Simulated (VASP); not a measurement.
# Atoms in LaAlGe

LaAlGe in the tetragonal space group I4₁md, with a = 4.375 Å and c = 14.832 Å. The picture shows the structure after relaxing cell and atoms with PBE in VASP.

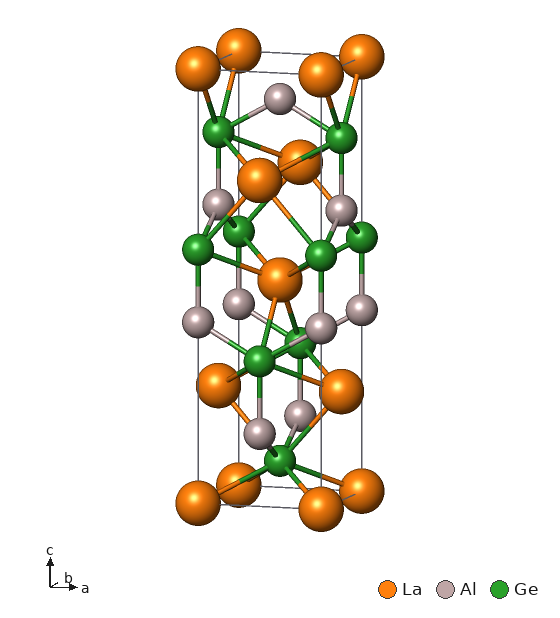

The picture shows more atoms than one cell owns: a corner is shared by eight cells, an edge by four and a face by two. That gives:

| element | place | drawn | share of each | atoms |
| --- | --- | --- | --- | --- |
| La | at a corner | 8 | 1/8 | 1 |
| La | on a face | 4 | 1/2 | 2 |
| La | inside | 1 | 1 | 1 |
| Al | on an edge | 4 | 1/4 | 1 |
| Al | on a face | 4 | 1/2 | 2 |
| Al | inside | 1 | 1 | 1 |
| Ge | on an edge | 4 | 1/4 | 1 |
| Ge | on a face | 4 | 1/2 | 2 |
| Ge | inside | 1 | 1 | 1 |

So the cell holds 4 La, 4 Al and 4 Ge, which is four formula units of LaAlGe.

Its volume is 283.91 Å³ and the atoms in it weigh 954.07 u, so the density is 954.07 × 1.6605 / 283.91 = 5.58 g/cm³.

Run time: 4.8 min on 2 MPI ranks of Intel Xeon Platinum 8259CL at 2.50GHz (Skylake/Cascade Lake), shared host (VASP, cell relaxation, PBE, LaAlGe, 6 atoms, k-mesh 6×6×6, cutoff 520 eV).
